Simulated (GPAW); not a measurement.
# Band structure of BaO₂

BaO₂ in the tetragonal space group I4/mmm; a = 3.802 Å and c = 6.779 Å. The bands below were calculated in GPAW with the LDA functional (a plane-wave cutoff of 600 eV). Dots are the computed points. Zero is the top of the valence band.

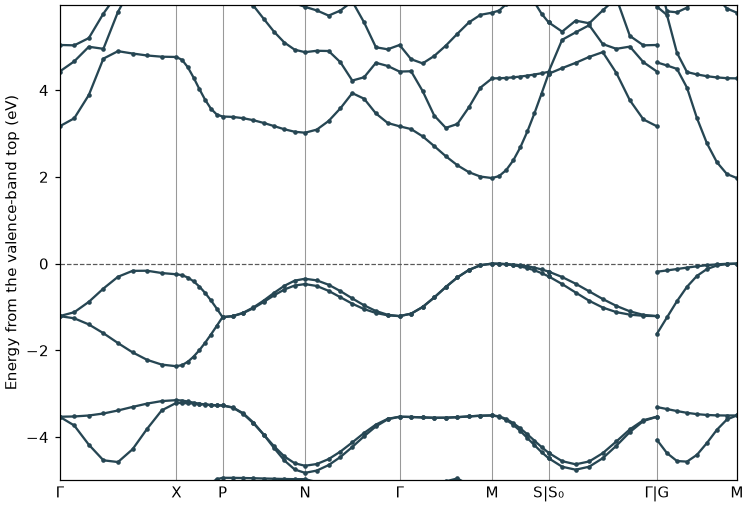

Both band edges lie at M on this path. The smallest gap on the path, 1.97 eV, is a vertical one to within 0.01 eV. The uppermost set of filled bands, two in number, spans 2.4 eV on these lines. Gaps from LDA tend to fall short of measured ones, often by a third or more. Spin–orbit coupling isn't included.

| point | highest filled (eV) | lowest empty (eV) | difference (eV) |
| --- | --- | --- | --- |
| Γ | −1.21 | 3.17 | 4.38 |
| X | −0.25 | 4.76 | 5.01 |
| P | −1.23 | 3.39 | 4.63 |
| N | −0.35 | 3.02 | 3.37 |
| M | 0.00 | 1.97 | 1.97 |
| S | −0.18 | 4.38 | 4.56 |
| S₀ | −0.18 | 4.38 | 4.56 |
| G | −0.19 | 4.64 | 4.83 |

Wall times in the study that this comes from, which may hold more runs than are used here (GPAW, LDA, BaO2, 3 atoms, cutoff 600 eV), all on 4 MPI ranks of Arm Neoverse V2, shared host:

| run | k-mesh | wall time |
| --- | --- | --- |
| SCF | 8×8×8 | 9.3 s |
| bands | – | 10 s |

Each time is that of one step. Some steps read the files of earlier runs, which need not all be listed here.
